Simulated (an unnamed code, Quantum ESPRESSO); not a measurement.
# Angle-resolved view of monolayer H-MoSe2, part 2 of 5

Aim: the bands that angle-resolved photoemission would see on monolayer H-MoSe2, and the vacuum level.

From the literature, measured:
- Band energy, valence band maximum at K above valence band at Gamma: 0.4 eV (constant-current scanning tunnelling spectroscopy; MBE-grown monolayer on graphite; 77 K; K-point edge taken as mid-point of the transition from TMD to graphite states; MoSe2 spectrum not shown in the passage). “Visualizing band offsets and edge states in bilayer–monolayer transition metal dichalcogenides lateral heterojunction”, 2016, pmc:4735610.
- Band energy, valence band maximum at K above valence band state at Gamma: 0.4 eV (constant-current scanning tunnelling spectroscopy; MBE-grown monolayer on graphite; 77 K; K-point edge taken as mid-point of the transition from TMD to graphite states in constant-current spectroscopy). “Visualizing Band Offsets and Edge States in Bilayer-Monolayer Transition Metal Dichalcogenides Lateral Heterojunction”, 2015, arxiv:1512.01707.
- Band energy, valence band maximum at K minus that at Gamma: 0.44 eV (micro-ARPES; exfoliated monolayer, graphene cap, graphite support; 110 K; Monolayer on graphite with graphene cap; analyzer energy resolution about 50 meV). “Determination of band offsets, hybridization, and exciton binding in 2D semiconductor heterostructures”, 2017, pmc:5298850.

The unnamed code and Quantum ESPRESSO 7.5; DFT, LDA, plane-wave PAW, default files, scalar-relativistic (the session's first sound run).

So far, gap on the k-mesh (eV): step 2 (the crystal that the slab is cut from) 0.831.

## 4. Layer-resolved bands, DOS and potential

The main run: bands along the zone's path, the projected DOS and the planar potential.

input.yaml reads:

```yaml
crystal:
  lattice:
    - [3.2880000002, 0.0, 0.0]
    - [-1.6440000001, 2.8474915278, 0.0]
    - [0.0, 0.0, 18.225]
  atoms:
    - { symbol: Se, position: [0.6666666667, 0.3333333333, 0.5896141802] }
    - { symbol: Mo, position: [0.3333333333, 0.6666666667, 0.5] }
    - { symbol: Se, position: [0.6666666667, 0.3333333333, 0.4103858198] }
kpoints:
  mp_grid: { grid: [12, 12, 1] }
scf:
  occupations: { method: fermi_dirac, width: 0.02 }
  n_extra_bands: 8
hamiltonian:
  xc: lda
  pseudopotentials: { kind: paw }
output:
  forces: true
  write_potential: true
  volumetric_format: []
  efg: { contact_densities: true }
  dos:
    projected: true
    de: 0.05
    e_range: [-30, 12]
    method: { smearing: { sigma: 0.12, scheme: gaussian } }
  eigenstates:
    kpoints:
      - [0.33333333, 0.33333333, 0.0]
      - [0.31666667, 0.31666667, 0.0]
      - [0.3, 0.3, 0.0]
      - [0.28333333, 0.28333333, 0.0]
      - [0.26666667, 0.26666667, 0.0]
      - [0.25, 0.25, 0.0]
      # [... 40 more points ...]
      - [0.36666667, 0.26666667, 0.0]
      - [0.35, 0.3, 0.0]
    e_range: [-8.0, 6.0]
    unfold:
      supercell_matrix: [[1, 0, 0], [0, 1, 0], [0, 0, 1]]
      layers:
        axis: 3
        edges: [0.190907, 0.432789, 0.467078, 0.532922, 0.56721, 0.809093]
```

Run with:

```console
dft run input.yaml --threads 4 --pin off --max-ram 12288MiB --backend cpu --events-out ev --progress --plain --runs-dir out
```

Numbers of over 12 decimals in the logs are rounded to 6 here.

Output:

```text
[...]
Crystal: 3 atoms, lattice volume = 170.633 Å³
Basis set: ecut = 420 eV, 3397 PW (Γ)
Bands: 31, of which v1, the nominal top of the filled ones, is band 23 counted from 1 (22 counted from 0)
Symmetry: 12 space group operations
[...]
k-points: 19 of 144 (time reversal used)
[...]
SCF iter   1: F=—  HF=-15611.418984 eV  |F-HF|=—  |Δ(HF+E_count)|=         —  Δρ=4.21e-3  dr2=9.71e-3  ethr=1.77e-3  ⟨swp⟩=9.3  Hψ=2949  notcnv=0  defer=2
[...]
SCF iter   7: F=-15611.419915 eV  HF=-15611.419915 eV  |F-HF|=1.47e-8  |Δ(HF+E_count)|=   6.52e-8  Δρ=4.75e-6  dr2=2.97e-8  ethr=2.17e-10  ⟨swp⟩=18.1  Hψ=4768  notcnv=0
SCF 1 converged in 7 iterations: F = -15611.419915 eV  dr2 = 2.97e-8
[...]
SCF converged after 7 iterations
Free energy (F): -15611.419915 eV
[...]
Internal energy: -15611.419915 eV  (E = F + TS)
E sigma→0 (E₀):  -15611.419915 eV
Fermi energy:    1.257890 eV
[...]
--- Forces (eV/Å), atoms counted from 1 ---
  atom   1  Se     0.00000000     0.00000000     0.11832364
  atom   2  Mo     0.00000000     0.00000000     0.00000000
  atom   3  Se     0.00000000     0.00000000    -0.11832364
  max |Σ_I F_I| component: 8.33e-17 eV/Å
[...]
atom   1  Se V_zz =   -11.701554   η = 0.0000   by run symmetry: allowed
            electrostatic potential = -4702.183331 V   contact ρ = 261631.326240 e/Å³
  atom   2  Mo V_zz =    -7.697976   η = 0.0000   by run symmetry: allowed
            electrostatic potential = -6340.998492 V   contact ρ = 592707.516755 e/Å³
  atom   3  Se V_zz =   -11.701554   η = 0.0000   by run symmetry: allowed
            electrostatic potential = -4702.183331 V   contact ρ = 261631.326240 e/Å³
--- Band table (eV; the first three rows and the last of 19) ---
  k-point 0: bands = [... 19 lower, -1.2512, -0.6955, -0.6955, 0.3379, 3.4945, 3.4945, 3.8027, 3.8027, ... 4 higher]
  k-point 1: bands = [... 19 lower, -1.6171, -0.8548, -0.4699, 0.3050, 3.2118, 3.3571, 3.6497, 3.6502, ... 4 higher]
  k-point 2: bands = [... 19 lower, -1.3643, -1.2335, -0.4229, 0.1277, 2.7184, 2.9336, 3.2880, 4.0025, ... 4 higher]
  k-point 18: bands = [... 19 lower, -2.8930, -2.4040, -1.5171, 0.5161, 1.9997, 3.2434, 3.7690, 5.1037, ... 4 higher]
```

The job ended after 21 s (4 threads of AMD EPYC 7R13 (Zen 3), shared host; peak memory 0.66 GiB).

Numbers from this step:

```yaml
free_energy: -15611.4199 eV
fermi_energy: 1.258 eV
gap_on_the_k_mesh: 1.484 eV
share_of_occupied_states_in_no_projected_shell: 0.0093 of the occupied states in the window
ionisation_potential_upper_face: 5.640 eV
upper_vacuum_level_less_the_lowest_empty_level_kohn_sham_affinity: 4.157 eV
ionisation_potential_lower_face: 5.640 eV
```

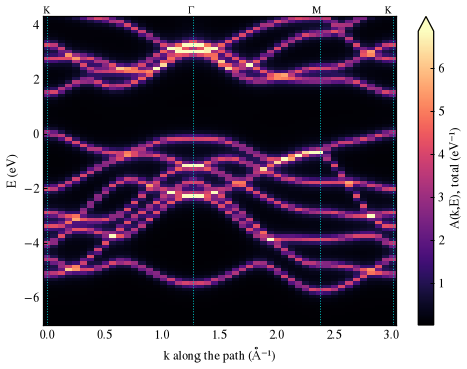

A(k,E), total over k along the path and E. Zero: valence-band maximum.

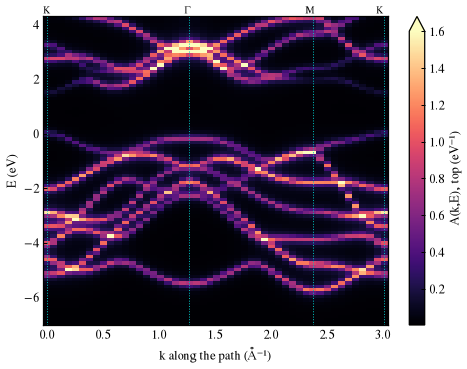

A(k,E), top over k along the path and E. Zero: valence-band maximum.

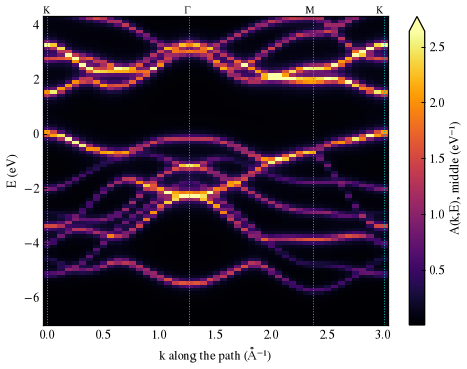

A(k,E), middle over k along the path and E. Zero: valence-band maximum.

Peaks of A(k,E) at the labelled points: for each region the eleven nearest the zero at most, each over 6 % of that point's highest, and the highest may be left out; weight and spread sum the levels within three half widths or 0.3 eV, so near peaks share levels. Peaks of the spectral function, the first 40 of 81 rows:

| point | weight on | E (eV) | A (1/eV) | weight near the peak | rms spread of levels (eV) |
| --- | --- | --- | --- | --- | --- |
| K | total | -5.16 | 4.066 | 1 | 0 |
| K | total | -4.58 | 4.165 | 1 | 0 |
| K | total | -4.04 | 4.149 | 1 | 0 |
| K | total | -3.42 | 4.138 | 1 | 0 |
| K | total | -2.92 | 4.153 | 1 | 0 |
| K | total | -2.04 | 4.033 | 1 | 0 |
| K | total | 0 | 4.011 | 1 | 0 |
| K | total | 1.48 | 4.023 | 1 | 0 |
| K | total | 2.72 | 4.081 | 1 | 0 |
| K | total | 3.26 | 4.048 | 1 | 0 |
| K | top | -5.16 | 0.989 | 0.242 | 0 |
| K | top | -4.58 | 1.32 | 0.32 | 0 |
| K | top | -4.04 | 1.17 | 0.282 | 0 |
| K | top | -3.42 | 0.986 | 0.233 | 0 |
| K | top | -2.92 | 1.601 | 0.392 | 0 |
| K | top | -2.04 | 1.043 | 0.258 | 0 |
| K | top | 0 | 0.358 | 0.089 | 0 |
| K | top | 1.48 | 0.163 | 0.039 | 0 |
| K | top | 2.72 | 0.946 | 0.236 | 0 |
| K | top | 3.26 | 0.433 | 0.104 | 0 |
| K | middle | -5.16 | 0.748 | 0.186 | 0 |
| K | middle | -4.58 | 0.32 | 0.071 | 0 |
| K | middle | -4.04 | 0.77 | 0.185 | 0 |
| K | middle | -3.42 | 1.521 | 0.381 | 0 |
| K | middle | -2.92 | 0.204 | 0.037 | 0 |
| K | middle | -2.04 | 0.932 | 0.231 | 0 |
| K | middle | 0 | 2.836 | 0.71 | 0 |
| K | middle | 1.48 | 2.514 | 0.627 | 0 |
| K | middle | 2.72 | 1.552 | 0.373 | 0 |
| K | middle | 3.26 | 2.599 | 0.649 | 0 |
| Γ | total | -5.5 | 3.947 | 1 | 0 |
| Γ | total | -2.26 | 8.118 | 2 | 0 |
| Γ | total | -1.76 | 4.311 | 1 | 0 |
| Γ | total | -1.22 | 8.065 | 2 | 0 |
| Γ | total | -0.18 | 4.061 | 1 | 0 |
| Γ | total | 2.98 | 8.482 | 2 | 0 |
| Γ | total | 3.28 | 8.477 | 2 | 0 |
| Γ | top | -5.5 | 0.821 | 0.208 | 0 |
| Γ | top | -2.26 | 0.807 | 0.192 | 0 |
| Γ | top | -1.76 | 1.295 | 0.318 | 0 |

The DOS has structure finer than the step of the table below, so its rows give means over 1 eV, whole bins alone (the curve runs from -16.1 to 6.17 eV). Peaks (eV: height): total -3.7: 5.52, -3.0: 4.74, 2.0: 5.37, 2.4: 6.05; Se 4p -4.8: 2.67, -3.7: 3.39, -3.0: 3.07, -1.5: 2.69; Mo 4d -0.6: 2.03, 2.0: 3.62, 2.4: 3.74, 4.2: 1.75; Se 4s -12.4: 3.82; Mo 5s -14.0: 0.216, -13.7: 0.213, -3.7: 0.229, 5.9: 0.371.

* holds the states left over by the projection beside any projected weight of its own. The DOS by E, zero at the valence-band maximum; means over each step; values in states/eV/cell:

| E (eV) | total | Se 4p | Mo 4d | Se 4s | Mo 5s | Mo 5p* |
| --- | --- | --- | --- | --- | --- | --- |
| -15 | 0.00260 | 3.2e-5 | 6.7e-6 | 0.00158 | 9.7e-4 | 0 |
| -14 | 0.497 | 0.0148 | 0.00538 | 0.327 | 0.148 | 0.00234 |
| -13 | 2.15 | 0.0684 | 0.145 | 1.80 | 0.114 | 0.0203 |
| -12 | 1.35 | 0.0176 | 0.176 | 1.14 | 0.00787 | 0.00661 |
| -11 | 0 | 0 | 0 | 0 | 0 | 0 |
| -10 | 0 | 0 | 0 | 0 | 0 | 0 |
| -9 | 0 | 0 | 0 | 0 | 0 | 0 |
| -8 | 0 | 0 | 0 | 0 | 0 | 0 |
| -7 | 0 | 0 | 0 | 0 | 0 | 0 |
| -6 | 0.267 | 0.184 | 0.0511 | 0.00688 | 0.0216 | 0.00402 |
| -5 | 2.55 | 1.62 | 0.757 | 0.0504 | 0.0851 | 0.0375 |
| -4 | 2.24 | 1.40 | 0.593 | 0.130 | 0.0767 | 0.0395 |
| -3 | 2.50 | 1.50 | 0.903 | 0.0458 | 0.0206 | 0.0328 |
| -2 | 2.72 | 1.64 | 0.975 | 0.0556 | 0.00989 | 0.0431 |
| -1 | 2.80 | 1.62 | 1.06 | 0.0369 | 0.0186 | 0.0585 |
| 0 | 0.927 | 0.268 | 0.628 | 0.00713 | 0.00687 | 0.0169 |
| 1 | 0.0227 | 0.00345 | 0.0177 | 2.1e-5 | 0.00123 | 2.9e-4 |
| 2 | 3.49 | 1.04 | 2.25 | 0.0504 | 0.0491 | 0.0954 |
| 3 | 2.46 | 1.04 | 1.22 | 0.0692 | 0.0109 | 0.115 |
| 4 | 1.95 | 0.939 | 0.864 | 0.0668 | 1.1e-6 | 0.0800 |
| 5 | 0.360 | 0.0415 | 0.0479 | 0.0170 | 0.0321 | 0.221 |

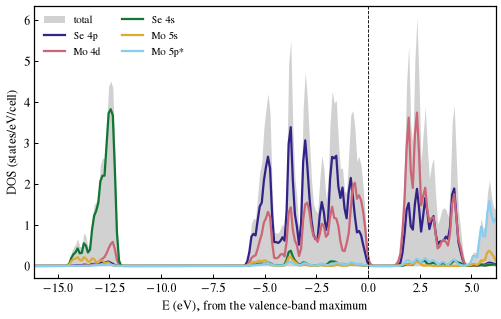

DOS, plotted against E.

Sums over each group's atoms; a table of it gives point samples, which can step over narrow peaks. Table of DOS of the group by E, zero at the valence-band maximum; values in states/eV:

| E (eV) | layer 2: Mo 4d | layer 1: Se 4p | layer 3: Se 4p | layer 1: Se 4s | layer 3: Se 4s | layer 2: Mo 5s |
| --- | --- | --- | --- | --- | --- | --- |
| -15.0 | 0 | 0 | 0 | 0 | 0 | 0 |
| -12.5 | 0.465 | 0.0453 | 0.0453 | 1.84 | 1.84 | 0.0628 |
| -10.0 | 0 | 0 | 0 | 0 | 0 | 0 |
| -7.5 | 0 | 0 | 0 | 0 | 0 | 0 |
| -5.0 | 1.05 | 1.06 | 1.06 | 0.0296 | 0.0296 | 0.113 |
| -2.5 | 0.652 | 0.342 | 0.342 | 0.00510 | 0.00510 | 0.00702 |
| 0.0 | 0.390 | 0.0609 | 0.0609 | 0.00110 | 0.00110 | 0.00347 |
| 2.5 | 2.23 | 0.586 | 0.586 | 0.0493 | 0.0493 | 0.0628 |
| 5.0 | 0.00613 | 0.00476 | 0.00476 | 0.00710 | 0.00710 | 0.0279 |

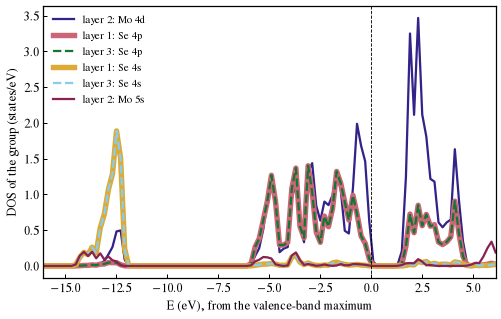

DOS of the group, plotted against E.

This run's widths, added to any smearing of the DOS itself: Gaussian 0.45 eV, Lorentzian 0.05 eV plus 0.03 an eV of depth. Intensity against binding energy, zero at the valence-band maximum; values in % of the maximum within 13 eV:

| binding energy (eV) | 21.2 eV | 100 eV | 1253.6 eV | 1486.7 eV | 8047.8 eV |
| --- | --- | --- | --- | --- | --- |
| -1 | 0.918 | 0.288 | 0.897 | 0.811 | 0.240 |
| 0 | 26.3 | 4.37 | 23.1 | 20.2 | 3.43 |
| 1 | 79.9 | 21.5 | 73.1 | 66.3 | 16.7 |
| 2 | 78.2 | 21.2 | 72.1 | 65.2 | 16.6 |
| 3 | 91.0 | 25.1 | 84.0 | 76.1 | 19.7 |
| 4 | 61.4 | 22.6 | 61.1 | 56.2 | 18.8 |
| 5 | 77.4 | 23.2 | 72.5 | 66.2 | 18.5 |
| 6 | 7.83 | 2.89 | 7.76 | 7.17 | 2.40 |
| 7 | 1.14 | 0.692 | 1.41 | 1.32 | 0.623 |
| 8 | 0.545 | 0.661 | 1.00 | 0.960 | 0.629 |
| 9 | 0.331 | 0.901 | 1.11 | 1.08 | 0.882 |
| 10 | 0.225 | 1.60 | 1.74 | 1.72 | 1.59 |
| 11 | 0.164 | 4.28 | 4.38 | 4.37 | 4.27 |
| 12 | - | 43.6 | 44.2 | 44.1 | 43.6 |
| 13 | - | 72.8 | 71.6 | 71.8 | 72.9 |
| 14 | - | 19.7 | 19.0 | 19.1 | 20.0 |
| 15 | - | 3.36 | 3.30 | 3.31 | 3.39 |
| 16 | - | 1.24 | 1.24 | 1.25 | 1.24 |

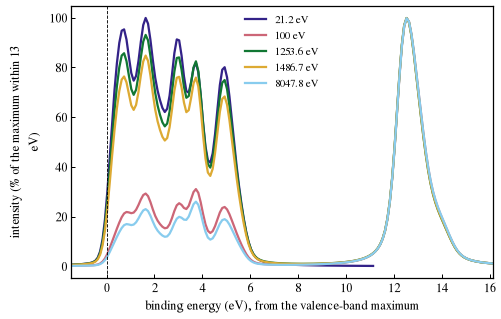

Intensity against binding energy.

Maxima picked by a test of local sharpness, so broad peaks and shoulders can be missing; peaks within 0.45 eV of a curve's cut are left out. Valence peaks, by row:

| photon energy (eV) | binding energy (eV) | height (% of the maximum within 13 eV) | main shell | its share (%) |
| --- | --- | --- | --- | --- |
| 21.2 | 4.908 | 80.53 | Se 4p | 61.33 |
| 21.2 | 3.708 | 82.06 | Se 4p | 63.21 |
| 21.2 | 2.958 | 92.01 | Se 4p | 56.41 |
| 21.2 | 1.658 | 100 | Se 4p | 60.31 |
| 21.2 | 0.7082 | 95.79 | Mo 4d | 58.01 |
| 100 | 12.56 | 100 | Se 4s | 98.11 |
| 100 | 4.908 | 23.95 | Se 4p | 75.88 |
| 100 | 3.708 | 31.09 | Se 4p | 61.4 |
| 100 | 3.058 | 25.38 | Se 4p | 75.85 |
| 100 | 1.608 | 29.32 | Se 4p | 76.5 |
| 100 | 0.8582 | 21.89 | Se 4p | 75.49 |
| 1254 | 12.56 | 100 | Se 4s | 90.08 |
| 1254 | 4.908 | 75.3 | Se 4p | 60.92 |
| 1254 | 3.708 | 82.61 | Se 4p | 58.33 |
| 1254 | 3.008 | 84.71 | Se 4p | 57.68 |
| 1254 | 1.658 | 93.18 | Se 4p | 60.12 |
| 1254 | 0.7082 | 86.03 | Mo 4d | 54.47 |
| 1487 | 12.56 | 100 | Se 4s | 91.4 |
| 1487 | 4.908 | 68.65 | Se 4p | 63.17 |
| 1487 | 3.708 | 76.05 | Se 4p | 59.89 |
| 1487 | 3.008 | 76.8 | Se 4p | 60.14 |
| 1487 | 1.658 | 84.82 | Se 4p | 62.43 |
| 1487 | 0.7082 | 76.53 | Mo 4d | 51.45 |
| 8048 | 12.56 | 100 | Se 4s | 98.29 |
| 8048 | 4.908 | 19.01 | Se 4p | 71.51 |
| 8048 | 3.708 | 26.03 | Se 4p | 54.87 |
| 8048 | 3.058 | 19.94 | Se 4p | 72.23 |
| 8048 | 1.608 | 23.03 | Se 4p | 72.84 |
| 8048 | 0.8582 | 17.01 | Se 4p | 72.71 |

From the valence-band maximum. Planar mean, electrostatic potential against z:

| z (Å) | planar mean, electrostatic potential (eV) |
| --- | --- |
| 0 | 5.64 |
| 1 | 5.64 |
| 2 | 5.64 |
| 3 | 5.64 |
| 4 | 5.64 |
| 5 | 5.61 |
| 6 | 4.97 |
| 7 | -3.15 |
| 8 | -5.27 |
| 9 | -16.4 |
| 10 | -5.78 |
| 11 | -4.08 |
| 12 | 4.32 |
| 13 | 5.57 |
| 14 | 5.64 |
| 15 | 5.64 |
| 16 | 5.64 |
| 17 | 5.64 |
| 18 | 5.64 |

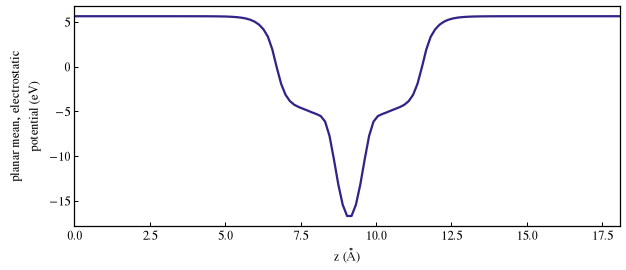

Planar mean, electrostatic potential, plotted against z.

Shapes are the site's partial DOS without matrix elements, which overweights lines from ligand s bands. The intensity by emission energy less the core level's binding energy, zero at the valence-band maximum; read off at these points; values in % of the unpolarised maximum:

| emission energy less the core level's binding energy (eV) | Se K-beta valence | Se K-beta valence, E along x | Se K-beta valence, E along y | Se K-beta valence, E along z | Se L3-N1 | Mo L-beta2 |
| --- | --- | --- | --- | --- | --- | --- |
| -16.0 | 2.06 | 2.05 | 2.05 | 2.09 | 6.29 | 2.30 |
| -15.0 | 2.69 | 2.68 | 2.68 | 2.70 | 14.0 | 3.50 |
| -14.0 | 3.71 | 3.73 | 3.73 | 3.65 | 38.5 | 6.37 |
| -13.0 | 4.80 | 4.87 | 4.87 | 4.66 | 89.0 | 12.3 |
| -12.0 | 5.10 | 5.13 | 5.13 | 5.02 | 68.1 | 12.6 |
| -11.0 | 5.43 | 5.47 | 5.47 | 5.36 | 19.6 | 7.47 |
| -10.0 | 6.67 | 6.75 | 6.75 | 6.52 | 8.20 | 6.02 |
| -9.0 | 9.10 | 9.28 | 9.28 | 8.73 | 4.53 | 6.68 |
| -8.0 | 13.7 | 14.1 | 14.1 | 12.8 | 2.99 | 9.11 |
| -7.0 | 23.3 | 24.5 | 24.5 | 20.9 | 2.38 | 15.0 |
| -6.0 | 44.5 | 47.4 | 47.4 | 38.7 | 2.79 | 30.9 |
| -5.0 | 74.6 | 77.5 | 77.5 | 68.7 | 4.68 | 59.3 |
| -4.0 | 92.3 | 89.3 | 89.3 | 98.2 | 7.63 | 75.6 |
| -3.0 | 99.9 | 96.5 | 96.5 | 107 | 5.66 | 92.9 |
| -2.8 | 100.0 | 96.5 | 96.5 | 107 | 4.93 | 95.1 |
| -2.0 | 99.1 | 91.8 | 91.8 | 114 | 4.47 | 99.4 |
| -1.6 | 96.5 | 87.0 | 87.0 | 116 | 4.58 | 100.0 |
| -1.0 | 84.6 | 74.6 | 74.6 | 105 | 3.44 | 99.4 |
| 0.0 | 50.0 | 44.3 | 44.3 | 61.4 | 1.58 | 69.3 |
| 1.0 | 25.3 | 22.7 | 22.7 | 30.5 | 0.749 | 28.3 |

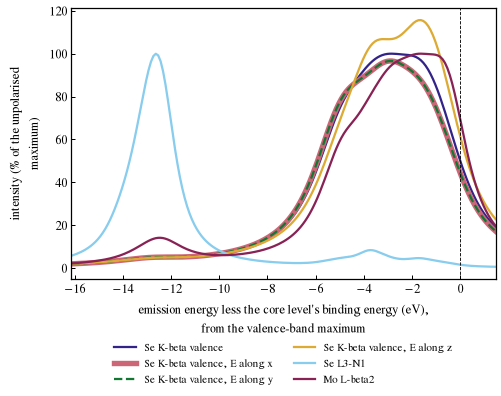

Intensity, plotted against emission energy less the core level's binding energy.

Sums over each group's atoms; left-over states aren't shared out by site. Site centres, by row:

| group | element | shell | occupied states | centre of occupied part (eV) | centre up to the window's top (eV) |
| --- | --- | --- | --- | --- | --- |
| layer 1 | Se | 4s | 1.801 | -11.9 | -11 |
| layer 1 | Se | 4p | 4.163 | -3.022 | -1.373 |
| layer 2 | Mo | 5s | 0.5098 | -9.044 | -4.272 |
| layer 2 | Mo | 4d | 5.295 | -3.037 | -0.4065 |
| layer 3 | Se | 4s | 1.801 | -11.9 | -11 |
| layer 3 | Se | 4p | 4.163 | -3.022 | -1.373 |

Shapes are the site's partial DOS without matrix elements, which overweights lines from ligand s bands. Emission peaks, by row:

| line | energy (eV) | height (%) |
| --- | --- | --- |
| Se K-beta valence | -2.858 | 100 |
| Se K-beta valence, E along x | -2.908 | 96.61 |
| Se K-beta valence, E along y | -2.908 | 96.61 |
| Se K-beta valence, E along z | -1.658 | 115.7 |
| Se L3-N1 | -12.61 | 100 |
| Se L3-N1 | -3.708 | 8.401 |
| Mo L-beta2 | -12.46 | 14.15 |
| Mo L-beta2 | -1.658 | 100 |

The spectra weight each projected shell by its atomic cross section (Dirac–Hartree–Slater) and angular factor, for linear light with the analyser at 30° from the polarisation. Broadening, on top of any smearing of the DOS itself: a Gaussian of 0.45 eV and a Lorentzian of 0.05 eV plus 0.03 times the binding energy (full widths), Fermi edge at 77 K. Each atom is damped by exp[−depth/(λ cos θ)], θ = 60° from the normal, λ from the universal curve. Curves are cut 10 eV under the photon energy, above any shell that the free atom's threshold puts out of reach, or at the lower edge of the window: 11.2 eV at 21.2 eV, 16.2 eV at 100 eV, 16.2 eV at 1253.6 eV, 16.2 eV at 1486.7 eV and 16.2 eV at 8047.8 eV. A star in tables and legends marks shells that hold the states left over by the projection (0.9 % of the filled ones), a stand-in for orbitals that the files don't project on. Dipole terms alone, which is rough above 3 keV; no background, satellites or final-state effects.

How the area divides among the shells (%):

| shell | 21.2 eV | 100 eV | 1253.6 eV | 1486.7 eV | 8047.8 eV |
| --- | --- | --- | --- | --- | --- |
| Se 4s | 0.0 | 61.2 | 28.4 | 30.9 | 67.2 |
| Se 4p | 55.8 | 31.6 | 40.2 | 40.7 | 25.9 |
| Mo 5s | 0.0 | 1.6 | 0.8 | 0.9 | 2.2 |
| Mo 4d | 44.2 | 5.6 | 30.4 | 27.4 | 4.7 |

Cross sections used, in Mb an electron:

| shell | 21.2 eV | 100 eV | 1253.6 eV | 1486.7 eV | 8047.8 eV |
| --- | --- | --- | --- | --- | --- |
| Se 4s | - | 0.065 | 0.0015 | 0.0011 | 3.3e-5 |
| Se 4p | 2.0 | 0.027 | 0.0010 | 6.9e-4 | 7.5e-6 |
| Mo 5s | 0.022 | 0.014 | 2.9e-4 | 2.2e-4 | 7.6e-6 |
| Mo 4d | 5.0 | 0.021 | 0.0014 | 8.4e-4 | 2.5e-6 |

[end of part 2 of 5]

[Logs are printed without paths, hosts, clocks, repeated set-up lines and the standing remarks that a program may print on its own settings, such as how far it seeks lower states.]

[Hosts, paths, dates, database ids (printed as entryN), source tags and the programs' standing remarks are cut or masked in the printed files.]

[Maps of the electrostatic potential energy from the unnamed code leave out the sawtooth potential of an applied field or a dipole correction, so their vacuum need not be flat; work functions include it.]
